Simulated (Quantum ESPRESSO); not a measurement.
# W (Tungsten): heat capacity C_V against temperature, fitted and tested on a withheld row

System: W (Tungsten), 1 W in the cell, space group Im-3m. Cell as run: a = 2.712, b = 2.712, c = 2.712 Å, angles 70.5, 109.5, 70.5°, 1 atoms. From the study “W (Tungsten): from the cell to the phonon bands”.

Method: DFT LDA, scalar-relativistic, plane waves, PseudoDojo norm-conserving pseudopotentials (Quantum ESPRESSO 7.5). Settings shared by all rows: cutoff 77 Ry, 16×16×16 k-mesh, Marzari-Vanderbilt occupations, smearing width 0.02 Ry, 4×4×4 q-mesh, acoustic sum rule “simple”, DOS mesh 20×20×20. These are harmonic frequencies at zero temperature: anharmonic shifts and linewidths and thermal expansion are left out. Spin-orbit coupling is left out, which can matter for the heavy elements here.

Harmonic thermodynamic functions per atom, summed over the density of states scaled to three modes an atom; melting is ignored.

Results; the value marked ? is withheld:

| temperature (K) | heat capacity C_V (J/mol-atom/K) |
| --- | --- |
| 0 | 0.00 |
| 50 | 5.84 |
| 100 | 16.04 |
| 200 | 22.18 |
| 300 | 23.66 |
| 400 | 24.21 |
| 500 | ? |
| 600 | 24.61 |
| 700 | 24.70 |
| 800 | 24.76 |
| 900 | 24.80 |
| 1000 | 24.82 |

**Question.** What heat capacity C_V should the row at temperature = 500 K hold? Fit a suitable law to the other rows.

**Law.** At high temperature the harmonic heat capacity approaches 3R as C_V = 3R (1 − Θ²/20T² + b/T⁴), a parabola in 1/T², with Θ the second-moment Debye temperature. Only rows above 0.85 × 3R are used. In symbols, C_V = c0 + c1 w + c2 w², w = 10⁴/T², with heat capacity C_V in J/mol-atom/K.

**Fit.** Least squares on 8 rows gives c0 = 24.9428, c1 = -11.9511 and c2 = 3.6006.

| temperature (K) | w | computed | fit | computed − fit |
| --- | --- | --- | --- | --- |
| 200 | 0.25 | 22.18 | 22.180 | 0.000 |
| 300 | 0.11111 | 23.66 | 23.659 | 0.001 |
| 400 | 0.0625 | 24.21 | 24.210 | 0.000 |
| 600 | 0.027778 | 24.61 | 24.614 | -0.004 |
| 700 | 0.020408 | 24.70 | 24.700 | 0.000 |
| 800 | 0.015625 | 24.76 | 24.757 | 0.003 |
| 900 | 0.012346 | 24.80 | 24.796 | 0.004 |
| 1000 | 0.01 | 24.82 | 24.824 | -0.004 |

The intercept, 24.94, stands against 3R = 24.94 J/(mol K). From the linear term, Θ = √(−20 × 10⁴ c1 / c0) = 310 K.

**Prediction.** At temperature = 500 K, w = 0.04, so the law predicts 24.471 J/mol-atom/K. The computed value is 24.47 J/mol-atom/K, within one unit of its last digit of the prediction. The row lies between fitted rows, so this is an interpolation. The miss is of the size of the rounding of the printed values.

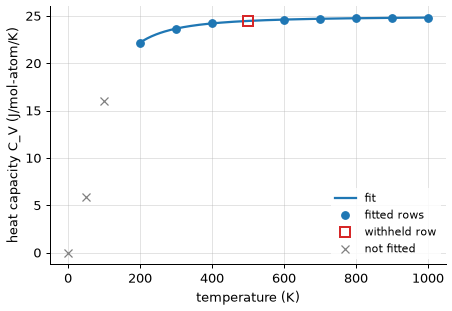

The rows, the fitted law and the withheld row.

Wall times in the study that this comes from, which may hold more runs than are used here (LDA, W, 1 atom, k-mesh 16×16×16, cutoff 77 Ry), on shared hosts:

| program | run | q-mesh | hardware | wall time |
| --- | --- | --- | --- | --- |
| Quantum ESPRESSO's pw.x | SCF | – | 4 MPI ranks of Arm Neoverse V1 | 8.7 s |
| Quantum ESPRESSO's ph.x | phonons by linear response | 4×4×4 | 4 MPI ranks of Arm Neoverse V1 | 47 min |
| Quantum ESPRESSO's matdyn.x | phonon density of states | 4×4×4 | 1 thread of Arm Neoverse V1 | 4.2 s |

Each time is that of one step. Some steps read the files of earlier runs, which need not all be listed here.

[Hosts, paths, dates, database ids (printed as entryN), source tags and the programs' standing remarks are cut or masked in the printed files.]
